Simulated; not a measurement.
NbAl$_{3}$H (slab)

Input file:

```
crystal:
  lattice:
    - [5.1050443413, 0.0, 0.0]
    - [2.1979512366, 4.6076553787, 0.0]
    - [0.0, 0.0, 22.1818333134]
  atoms:
    - { symbol: Al, position: [0.5, 0.0, 0.1803277458] }
    - { symbol: Al, position: [0.0, 0.5, 0.1803277458] }
    - { symbol: Al, position: [0.0, 0.0, 0.2417303512] }
    - { symbol: Nb, position: [0.5, 0.5, 0.2417303512] }
    - { symbol: Al, position: [0.0, 0.5, 0.3077292633] }
    - { symbol: Al, position: [0.5, 0.0, 0.3077292633] }
    - { symbol: Al, position: [0.5, 0.5, 0.3688528896] }
    - { symbol: Nb, position: [0.0, 0.0, 0.3613157757] }
    - { symbol: H, position: [0.1035761984, 0.25, 0.4468446396] }
    - { symbol: H, position: [0.3964238016, 0.25, 0.4468446396] }
basis:
  ecutwfc: 420
kpoints:
  mp_grid: { grid: [6, 6, 1] }
hamiltonian:
  xc: pbe
scf:
  occupations: { method: gaussian, width: 0.1 }
output:
  forces: true
  eigenvalues: true
  write_density: true
  write_potential: true
  elf: true
  volumetric_format: npy
efield:
  axis: 3
  dipole_correction: true
  ramp_width: 0.04
```

Launched as:

```sh
dft run input.yaml --threads 1 --pin off --max-ram 3072MiB --backend cpu --events-out ev --progress --plain --runs-dir out
```

Not relaxed (largest force 1.7 eV/Å).

Computed with an electronic-structure code, DFT PBE, scalar-relativistic, plane waves, PAW.

What will maps of the valence pseudo-density and electron localisation function show?

Nb–Al (2.65 Å): ρ at the midpoint is about 0.34 e/Å³; the ELF is about 0.40 at the midpoint.
Nb–Al (2.82 Å): ρ at the midpoint is about 0.28 e/Å³; the ELF is about 0.45 at the midpoint.
Al–Al (2.83 Å): ρ at the midpoint is about 0.2 e/Å³; the ELF peaks at about 0.60 between the atoms.

Does the calculation make it a metal, or give it a gap?

It is gapless in this calculation (a metal or semimetal).

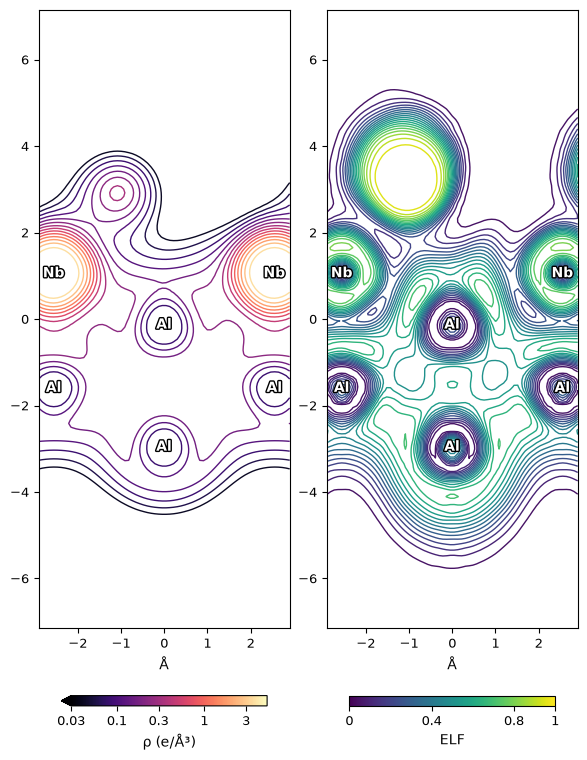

Computed valence pseudo-density and electron localisation function on the (100) plane of the calculation cell, a cut from vacuum to vacuum, in this order. Atoms just off the plane (H, 0.5 Å away) can leave unmarked features too.

Core electrons are frozen (PAW), and the valence fields are smoothed inside the atomic spheres.

The PBE single point behind this (10 atoms in its input) took 40 s of wall time on one thread of Arm Neoverse V1, with a peak memory of 0.66 GiB. The host was shared, and the program was a development build.
